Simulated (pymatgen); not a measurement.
# How thermal motion changes the powder pattern of InP

InP (space group F4̄3m, No. 216), with a = 5.861 Å. The lines were computed for X-rays of 1 Å by kinematic theory, once with the atoms at rest and then with B factors that average 0.46 Å², 0.92 Å² and 1.84 Å². Each pattern is scaled to its strongest line; the right panel compares each line with its height for atoms at rest, relative to the line at the lowest angle.

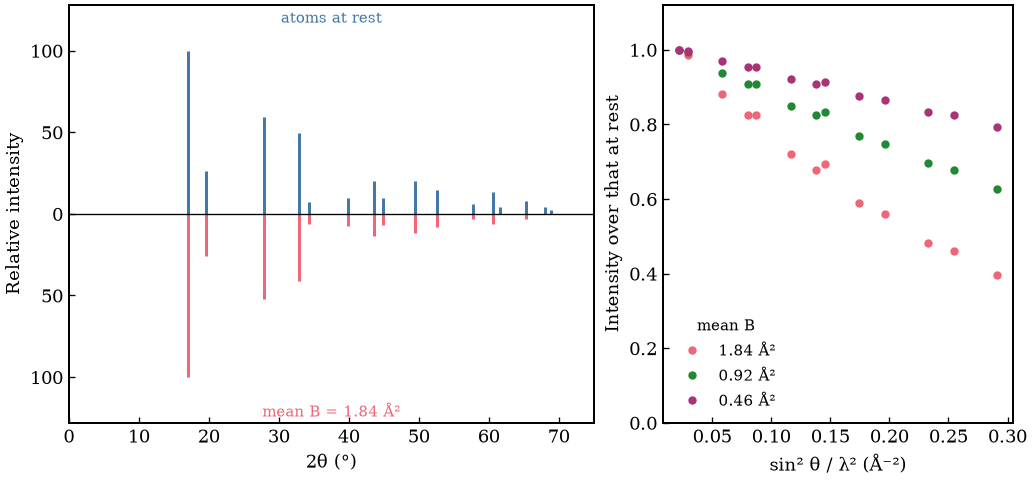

Thermal motion leaves every line where it is and weakens it by exp(−2B sin² θ/λ²), the more the higher the angle. (620) at 65.31°, the line at the highest angle that all runs share, keeps 40 % of its intensity when B averages 1.84 Å², measured against (111) at 16.99°. The formula with that mean B gives 37 %.

Wall times of the underlying runs (pymatgen, X-ray powder pattern, InP): 4 runs, 1.4 to 1.5 s each, on 1 thread of Arm Neoverse V1, shared host.
